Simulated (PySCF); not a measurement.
**OCS (carbonyl sulfide) at revPBE/def2-TZVP**

Aim: the vertical ionisation energy of OCS (carbonyl sulfide) at revPBE/def2-TZVP, from 2 runs. 

The calculation is run with PySCF 2.14.0.

1 further run of the same task is left out (set aside as unsound or not needed).

**Measured values to compare with.**

From NIST CCCBDB, for the gas: dipole moment 0.71 D.

The results are compared with them further down.

## (1) Starting point

The species is OCS (3 atoms), meant as a singlet with charge 0. As SMILES, `O=C=S`. Geometry: relaxed at PBE0-D4/def2-TZVP.

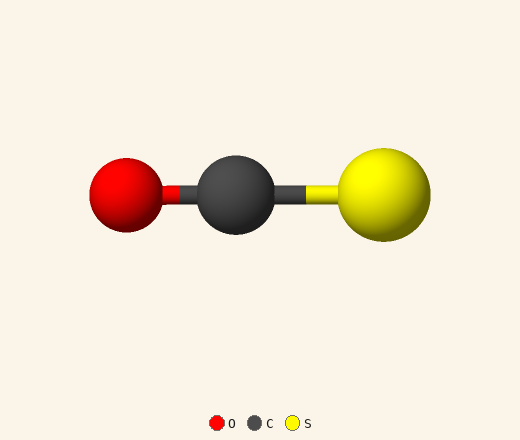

Viewed from a chosen angle; oxygen red, carbon dark grey, sulfur yellow.

## (2) The energy at revPBE/def2-TZVP

run.py reads:

```python
# O=C=S
from pyscf import gto, dft

system = gto.M(
    atom='''
O        0.921990       0.684410       0.582150
C        0.096740       0.071800       0.061080
S       -1.018720      -0.756210      -0.643230
''',
    verbose=4,
    basis='def2-tzvp',
    max_memory=1860,
)

mf = dft.RKS(system)
mf.xc = 'revpbe'
mf.conv_tol = 1e-10
mf.grids.level = 5
mf.kernel()
if not mf.converged:
    mf = mf.newton().run(mf.mo_coeff, mf.mo_occ)

e_tot = mf.e_tot
print('Final energy', e_tot)
```

Run with:

```console
$ OMP_NUM_THREADS=1 python run.py
```

The log of the run:

```text
PySCF version 2.14.0

[INPUT] num. atoms = 3
[INPUT] num. electrons = 30
[INPUT] charge = 0
[INPUT] spin (= nelec alpha-beta = 2S) = 0
[INPUT] symmetry False subgroup None
[INPUT] Mole.unit = angstrom
[INPUT] Symbol           X                Y                Z      unit          X                Y                Z       unit  Magmom
[INPUT]  1 O      0.921990000000   0.684410000000   0.582150000000 AA    1.742308589588   1.293347456914   1.100104063416 Bohr   0.0
[INPUT]  2 C      0.096740000000   0.071800000000   0.061080000000 AA    0.182812105290   0.135682335744   0.115424471688 Bohr   0.0
[INPUT]  3 S     -1.018720000000  -0.756210000000  -0.643230000000 AA   -1.925101797617  -1.429029792657  -1.215528535104 Bohr   0.0

nuclear repulsion = 79.6549959314454
number of shells = 35
number of NR pGTOs = 155
number of NR cGTOs = 99
basis = def2-tzvp
ecp = {}

******** <class 'pyscf.dft.rks.RKS'> ********
method = RKS
initial guess = minao
damping factor = 0
level_shift factor = 0
DIIS = <class 'pyscf.scf.diis.CDIIS'>
diis_start_cycle = 1
diis_space = 8
diis_damp = 0
SCF conv_tol = 1e-10
SCF conv_tol_grad = None
SCF max_cycles = 50
direct_scf = True
direct_scf_tol = 1e-13
XC library pyscf.dft.libxc version 7.0.0
    S. Lehtola, C. Steigemann, M. J.T. Oliveira, and M. A.L. Marques.,  SoftwareX 7, 1–5 (2018)
XC functionals = revpbe
    Y. Zhang and W. Yang.,  Phys. Rev. Lett. 80, 890 (1998)
    J. P. Perdew, K. Burke, and M. Ernzerhof.,  Phys. Rev. Lett. 77, 3865 (1996)
    J. P. Perdew, K. Burke, and M. Ernzerhof.,  Phys. Rev. Lett. 78, 1396 (1997)
radial grids:
    Treutler-Ahlrichs [JCP 102, 346 (1995); DOI:10.1063/1.469408] (M4) radial grids

becke partition: Becke, JCP 88, 2547 (1988); DOI:10.1063/1.454033
pruning grids: <function nwchem_prune>
grids dens level: 5
symmetrized grids: False
atomic radii adjust function: <function treutler_atomic_radii_adjust>
small_rho_cutoff = 0
Set gradient conv threshold to 1e-05
Initial guess from minao.
tot grids = 129008
init E= -511.943891877225
  HOMO = -0.305046777717199  LUMO = -0.0848917428353919  gap/eV = 5.99072
cycle= 1 E= -511.428215600814  delta_E= 0.516  |g|= 0.664  |ddm|= 1.85
  HOMO = -0.233439242862045  LUMO = -0.0120804276272976  gap/eV = 6.02348
cycle= 2 E= -510.517851266722  delta_E= 0.91  |g|= 2.17  |ddm|=  1.3
  HOMO = -0.246686189392223  LUMO = -0.0523155685317664  gap/eV = 5.28909
cycle= 3 E= -511.477629581919  delta_E= -0.96  |g|= 0.306  |ddm|= 1.21
  HOMO = -0.272391391654649  LUMO = -0.0526257271467852  gap/eV = 5.98013
cycle= 4 E= -511.494015736365  delta_E= -0.0164  |g|= 0.211  |ddm|= 0.375
  HOMO = -0.276358811204237  LUMO = -0.0682396952118785  gap/eV = 5.66321
cycle= 5 E= -511.505978480837  delta_E= -0.012  |g|= 0.0503  |ddm|= 0.163
  HOMO = -0.271213976834808  LUMO = -0.062633608291833  gap/eV = 5.67576
cycle= 6 E= -511.506621570329  delta_E= -0.000643  |g|= 0.0112  |ddm|= 0.0471
  HOMO = -0.271115370323265  LUMO = -0.0628182105863547  gap/eV = 5.66805
cycle= 7 E= -511.50666036991  delta_E= -3.88e-05  |g|= 0.000908  |ddm|= 0.00946
  HOMO = -0.271205283524715  LUMO = -0.06288804838573  gap/eV = 5.66860
cycle= 8 E= -511.506660596874  delta_E= -2.27e-07  |g|= 0.000201  |ddm|= 0.000812
  HOMO = -0.271192460442172  LUMO = -0.0628664456638356  gap/eV = 5.66884
cycle= 9 E= -511.506660604808  delta_E= -7.93e-09  |g|= 2.39e-05  |ddm|= 0.000147
  HOMO = -0.271191785432013  LUMO = -0.0628654205315066  gap/eV = 5.66885
cycle= 10 E= -511.506660605001  delta_E= -1.92e-10  |g|= 5.03e-06  |ddm|= 2.84e-05
  HOMO = -0.271191779786713  LUMO = -0.0628654794349492  gap/eV = 5.66885
cycle= 11 E= -511.506660605006  delta_E= -5.23e-12  |g|= 7.34e-07  |ddm|= 3.81e-06
  HOMO = -0.271191795324234  LUMO = -0.062865619193602  gap/eV = 5.66884
Extra cycle  E= -511.506660605007  delta_E= -1.25e-12  |g|= 2.78e-06  |ddm|= 2.31e-06
converged SCF energy = -511.506660605007
Final energy -511.5066606050072
```

Run time: 9.3 s. Hardware: 1 thread of Arm Neoverse V2, shared host; peak memory 0.48 GiB.

## (3) The doublet cation

job.py reads:

```python
from pyscf import gto, dft

system = gto.M(
    atom='O 0.921990 0.684410 0.582150; C 0.096740 0.071800 0.061080; S -1.018720 -0.756210 -0.643230',
    spin=1,
    charge=1,
    basis='def2-tzvp',
    max_memory=1860,
    verbose=3,
)

mf = dft.UKS(system, xc='revpbe')
mf.grids.level = 5
mf.conv_tol = 1e-10
mf.kernel()
if not mf.converged:
    mf = mf.newton().run(mf.mo_coeff, mf.mo_occ)

e_tot = mf.e_tot
print('E(%s) = %.9f' % ('REVPBE', e_tot))
```

Run with:

```console
$ OMP_NUM_THREADS=1 python job.py
```

The log of the run:

```text
WARN: HOMO -0.305046777717199 >= LUMO -0.305046777717193

converged SCF energy = -511.097091885575  <S^2> = 0.75717358  2S+1 = 2.0071608
E(REVPBE) = -511.097091886
```

Run time: 18 s. Hardware: 1 thread of Arm Neoverse V2, shared host; peak memory 0.49 GiB.

## (4) Summary of results

Level: revPBE/def2-TZVP.

```
                                          quantity          value
                         singlet OCS: total energy  -511.50666 Eh
                        singlet OCS: dipole moment         0.64 D
                          singlet OCS: HOMO energy       -7.38 eV
                          singlet OCS: LUMO energy       -1.71 eV
                        singlet OCS: HOMO–LUMO gap        5.67 eV
                      doublet cation: total energy  -511.09709 Eh
doublet cation: HOMO energy (highest over α and β)      -15.25 eV
 doublet cation: LUMO energy (lowest over α and β)      -14.87 eV
                              doublet cation: ⟨S²⟩          0.757
vertical ionisation energy (to the doublet cation)      11.145 eV
```

What this shows: The vertical ionisation energy comes to 11.14 eV (1075 kJ/mol). −ε(HOMO) before ionisation, 7.38 eV, is 3.77 eV below this ionisation energy. At revPBE/def2-TZVP: Experiment gives 0.71 D for the dipole moment (NIST CCCBDB), so the computed value is 0.07 D (11 %) too low. Mulliken charges (doublet cation) run from +0.16 on O1 to +0.50 on S3.
